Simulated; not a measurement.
# GeH2Br (sextet): inputs that go wrong

3 inputs are run for GeH2Br (sextet) as typed; the log has to tell whether the result can be used and what must change.

The runs use an electronic-structure code, Gaussian basis; the settings change from run to run.

26 further runs of the same task are left out: 13 that didn't finish, 13 set aside as unsound or not needed.

**1. The geometry**

The geometry is a PBE0/def2-TZVP stationary point (not a proven minimum) of the parent state, kept for this charge and spin. No spin-orbit coupling is included. The filled d shell of Ge, Br may be among the frozen orbitals whatever the setting's name suggests; the logs give the count.

4 atoms, charge 0, spin multiplicity 6.

Atoms are counted from 1 here; the program's logs count them from 0.

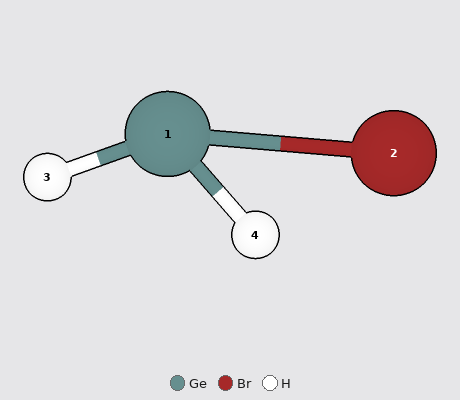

The geometry (germanium teal, bromine red, hydrogen white); atoms are numbered from 1 in the order of the file.

**2. Try 1**

in.yaml reads:

```yaml
crystal:
  periodic: [false, false, false]
  atoms:
    - {symbol: Ge, position_ang: [-0.000004, 0.871363, 1.185877]}
    - {symbol: Br, position_ang: [-0.000002, 0.789144, -4.086654]}
    - {symbol: H, position_ang: [0.000025, -0.326251, 3.908317]}
    - {symbol: H, position_ang: [-0.000019, -1.334257, -1.007541]}
basis:
  gaussian: {orbitals: cc-pVDZ}
magnetization: {spin_polarized: false, initial_magnetization: 5}
hamiltonian: {xc: hf, pseudopotentials: {relativity: scalar}}
output: {forces: true, orbitals: {seedname: orbitals}}
```

Run with:

```
$ dft run in.yaml --threads 1 --pin off --events-out ev --progress --plain --max-ram 2393MiB
```

Log:

```text
Functional definition: HF
  name "HF"
  cite "Fock, Z. Phys. 61, 126 (1930) doi:10.1007/BF01340294"
  parent pbe
  exchange = exact_x
  correlation = 0
735 factors; integrals over basis functions are off by at most 3.2e-4 eV
mean field evaluation 1: about -127631.6452 eV, gradient 8.0e0 eV
mean field evaluation 2: about -127631.6497 eV, gradient 8.0e0 eV
mean field evaluation 4: about -127632.8746 eV, gradient 8.2e-1 eV
mean field evaluation 8: about -127632.8840 eV, gradient 2.7e-2 eV
mean field evaluation 16: about -127632.8858 eV, gradient 1.5e-5 eV
mean field evaluation 32: about -127632.8868 eV, gradient 2.9e-3 eV
mean field evaluation 64: about -127616.9704 eV, gradient 1.9e1 eV
mean field evaluation 96: about -127632.5793 eV, gradient 1.2e-2 eV
mean field evaluation 128: about -127632.8858 eV, gradient 2.9e-3 eV
mean field evaluation 160: about -127632.8755 eV, gradient 3.3e-2 eV
mean field evaluation 192: about -127632.8303 eV, gradient 1.9e-1 eV
mean field evaluation 224: about -127632.7069 eV, gradient 2.3e-2 eV
mean field evaluation 256: about -127632.8669 eV, gradient 1.1e-1 eV
mean field evaluation 288: about -127631.6481 eV, gradient 8.0e0 eV
mean field -127632.88683304 eV, -4690.4220784361 hartree, gradient 3.1e-10 eV, S^2 8.750000; 5 other end points of the search recorded, 0 dependent functions left out
the calculation of the forces begins
reference -127632.88683304 eV, -4690.4220784361 hartree; 37, 32 occupied and 27, 32 virtual orbitals, 735 factors
Total energy: -127632.88683304 eV, -4690.4220784361 hartree
Relativity: scalar
Atom 0 at    -0.000004     0.871363     1.185877 Å, force     0.000001     0.071408     0.088103 eV/Å
Atom 1 at    -0.000002     0.789144    -4.086654 Å, force     0.000000     0.010162    -0.003515 eV/Å
Atom 2 at     0.000025    -0.326251     3.908317 Å, force     0.000001     0.030190     0.086191 eV/Å
Atom 3 at    -0.000019    -1.334257    -1.007541 Å, force    -0.000002    -0.111760    -0.170780 eV/Å
Dipole moment:     0.000000    -0.041429    -0.006268 e Å
```

Wall time 12 s (1 thread of Arm Neoverse V2, shared host).

**Diagnosis.** The run converged, which proves nothing about the input. The coordinates are scaled by the bohr-ångström factor. The shortest distance is 2.97 Å, against 1.57 Å in the geometry of step 1. Its energy belongs to another geometry. Fix: restore the coordinates in ångström.

**3. Try 2**

in.yaml reads:

```yaml
crystal:
  periodic: [false, false, false]
  atoms:
    - {symbol: Ge, position_ang: [-0.000002, 0.461112, 0.627548]}
    - {symbol: Br, position_ang: [-0.000001, 0.417603, -2.162594]}
    - {symbol: H, position_ang: [0.000013, -0.172647, 2.068221]}
    - {symbol: H, position_ang: [-0.000010, -0.706068, -0.533175]}
basis:
  gaussian: {orbitals: cc-pVDZ, point_charges: [{charge: -1.00, position_ang: [2.978, -0.407, -0.702]}]}
magnetization: {spin_polarized: false, initial_magnetization: 5}
correlation: {method: sc_nevpt2, electrons: outside_noble_gas, active_space: {window: {electrons: 7, orbitals: 7}, places: [1, 2]}}
scf: {omitted_lower_state_checks: [cluster_reference]}
```

The command is unchanged.

Log:

```text
Error: invalid value for `correlation.active_space`: name one of window, places and ras
```

Wall time 0.03 s (1 thread of Arm Neoverse V2, shared host).

What is wrong: The run was refused. The active space is defined twice. Cure: keep one definition.

**4. Try 3**

in.yaml reads:

```yaml
crystal:
  periodic: [false, false, false]
  atoms:
    - {symbol: Ge, position_ang: [-0.000004, 0.871363, 1.185877]}
    - {symbol: Br, position_ang: [-0.000002, 0.789144, -4.086654]}
    - {symbol: H, position_ang: [0.000025, -0.326251, 3.908317]}
    - {symbol: H, position_ang: [-0.000019, -1.334257, -1.007541]}
basis:
  gaussian: {orbitals: cc-pVDZ}
magnetization: {spin_polarized: false, initial_magnetization: 5}
hamiltonian: {pseudopotentials: {relativity: none}}
correlation: {active_space: {window: {electrons: 11, orbitals: 8}}}
accuracy: high
```

Launched as before.

Log:

```text
Functional definition: HF
  name "HF"
  cite "Fock, Z. Phys. 61, 126 (1930) doi:10.1007/BF01340294"
  parent pbe
  exchange = exact_x
  correlation = 0
1129 factors; integrals over basis functions are off by at most 4.6e-9 eV
mean field evaluation 1: about -126494.8886 eV, gradient 8.0e0 eV
mean field evaluation 2: about -126494.9153 eV, gradient 8.0e0 eV
mean field evaluation 4: about -126496.1348 eV, gradient 8.4e-1 eV
mean field evaluation 8: about -126496.1436 eV, gradient 2.8e-1 eV
mean field evaluation 16: about -126496.1483 eV, gradient 3.3e-4 eV
mean field evaluation 32: about -126496.1458 eV, gradient 1.6e-2 eV
mean field evaluation 64: about -126495.2639 eV, gradient 6.2e0 eV
mean field evaluation 96: about -126496.1476 eV, gradient 1.5e-1 eV
mean field evaluation 128: about -126495.9627 eV, gradient 6.1e-1 eV
mean field evaluation 160: about -126496.1494 eV, gradient 2.5e-3 eV
mean field evaluation 192: about -126496.1483 eV, gradient 7.9e-6 eV
mean field evaluation 224: about -126495.9642 eV, gradient 6.5e-1 eV
mean field evaluation 256: about -126496.0629 eV, gradient 2.4e0 eV
mean field evaluation 288: about -126496.1494 eV, gradient 3.1e-7 eV
mean field -126496.14937488 eV, -4648.6477473574 hartree, gradient 7.0e-8 eV, S^2 8.750000; 14 other end points of the search recorded, 0 dependent functions left out
reference -126496.14937488 eV, -4648.6477473574 hartree; 37, 32 occupied and 27, 32 virtual orbitals, 1129 factors
state -126496.14949484 eV, -4648.6477517658 hartree
Total energy: -126496.14949484 eV, -4648.6477517658 hartree
```

Run time: 29 s. Hardware: 1 thread of Arm Neoverse V2, shared host; peak memory 0.29 GiB.

Diagnosis: The run converged, which proves nothing about the input. The coordinates are scaled by the bohr-ångström factor. The shortest distance is 2.97 Å, against 1.57 Å in the geometry of step 1. Its energy belongs to another geometry. Cure: restore the coordinates in ångström.

**5. How the runs ended**

```csv
try,level,ended,cause,time
1,HF/cc-pVDZ,converged,the coordinates are scaled by the bohr-ångström factor,12 s
2,"NEVPT2(7,7)/cc-pVDZ",refused,the active space is defined twice,0.03 s
3,"CASSCF(11,8)/cc-pVDZ",converged,the coordinates are scaled by the bohr-ångström factor,29 s
```

2 converged, 1 refused. The input that converges on a wrong geometry or spin is the dangerous one: no error points at it, so geometry and ⟨S²⟩ have to be checked.
